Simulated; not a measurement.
# SiC (singlet): inputs that go wrong at distance Si1–C2 = 2.245 Å

2 inputs are run for SiC (singlet) as typed; the log has to tell whether the result can be used and what must change.

Computed with an electronic-structure code, Gaussian basis. Level: the settings change from run to run.

31 further runs of the same task are left out: 4 for a known fault of the program, 1 for a mislabelled method, 17 that didn't finish, 9 set aside as unsound or not needed.

## (1) What is computed

The geometry derives from a PBE0/def2-TZVP stationary point (not a proven minimum). One bond is set to the value named and the two fragments are kept rigid.

2 atoms, charge 0, spin multiplicity 1.

Atoms are counted from 1 here; the program's logs count them from 0.

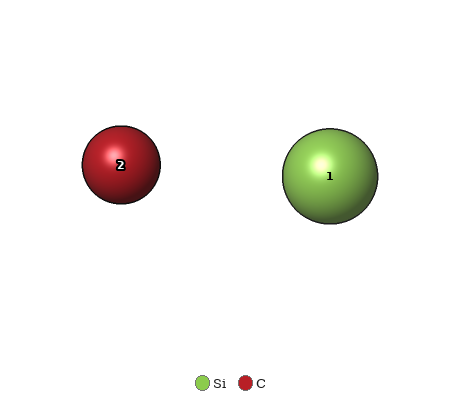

The structure; silicon green, carbon red; atoms are numbered from 1 in the order of the file.

## (2) Attempt 1

in.yaml

```yaml
crystal:
  periodic: [false, false, false]
  atoms:
    - {symbol: Si, position_ang: [0.000000, 0.000000, 0.000000]}
    - {symbol: C, position_ang: [0.000000, 0.000000, 2.245000]}
basis:
  gaussian: {orbitals: cc-pVDZ}
correlation: {method: fic_mrcisd_q, electrons: valence, active_space: {window: {electrons: 2, orbitals: 2}, states: [{multiplicity: 1, weights: [1, 1]}], root: 2}}
```

The run is started by

```sh
> dft run in.yaml --threads 1 --pin off --events-out ev --progress --plain --max-ram 2393MiB
```

Standard output:

```text
Error: the active space averages no state 2, counted from zero
```

It took 0.03 s on 1 thread of Arm Neoverse V2, shared host.

**Diagnosis.** The run was refused. The root asked for lies beyond the states averaged. To mend it, average more states or name a lower root.

## (3) Attempt 2

in.yaml

```yaml
crystal:
  periodic: [false, false, false]
  atoms:
    - {symbol: Si, position_ang: [0.000000, 0.000000, 0.000000]}
    - {symbol: C, position_ang: [0.000000, 0.000000, 2.245000]}
basis:
  gaussian: {orbitals: 6-31G}
magnetization: {spin_polarized: false}
correlation: {method: ccsd_t, frozen_orbitals: {Si: 9}}
scf: {lower_state_search: full}
```

Same command.

Standard output:

```text
Functional definition: HF
  name "HF"
  cite "Fock, Z. Phys. 61, 126 (1930) doi:10.1007/BF01340294"
  parent pbe
  exchange = exact_x
  correlation = 0
Error: "frozen_orbitals" has no count for C
```

Run time: 0.03 s. Hardware: 1 thread of Arm Neoverse V2, shared host.

What is wrong: The run was refused. The frozen-orbital counts are incomplete or too large. Fix: leave frozen_orbitals out, or give each element a count that its core has.

## (4) How the runs ended

```tsv
attempt	level	ended	cause	time
1	MRCISD+Q(2,2)/cc-pVDZ	refused	the root asked for lies beyond the states averaged	0.03 s
2	CCSD(T) on RHF/6-31G	refused	the frozen-orbital counts are incomplete or too large	0.03 s
```

2 refused.
